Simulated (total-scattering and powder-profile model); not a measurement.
# BiBr on a powder diffractometer, simulated

BiBr (space group C2/m, No. 12), with a = 13.064 Å, b = 4.338 Å, c = 20.061 Å and β = 107.4°. The scan is simulated, not measured: kinematic lines for Cu Kα₁ and Kα₂ radiation, an instrument's peak width, a microstrain of 0.02 %, a background and counting noise; each point is the mean of two steps.

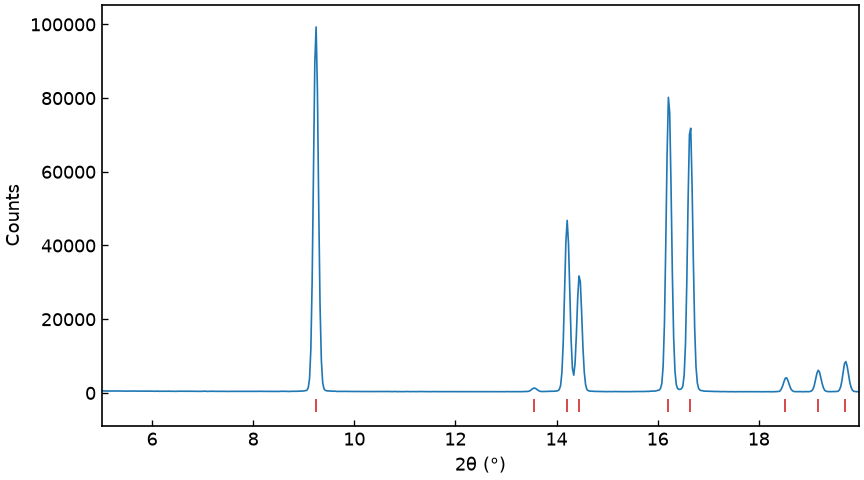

The ticks mark the lines that reach 0.4 % of the strongest; all eight that reach 3 % of the strongest form maxima of their own. The highest peak, at 9.24°, is (002) with d = 9.570 Å. Kα₂ sets a second peak of half the height beside each line, 0.05° higher for (204̄) at 19.7°, where a line is 0.11° wide, so that the two merge.
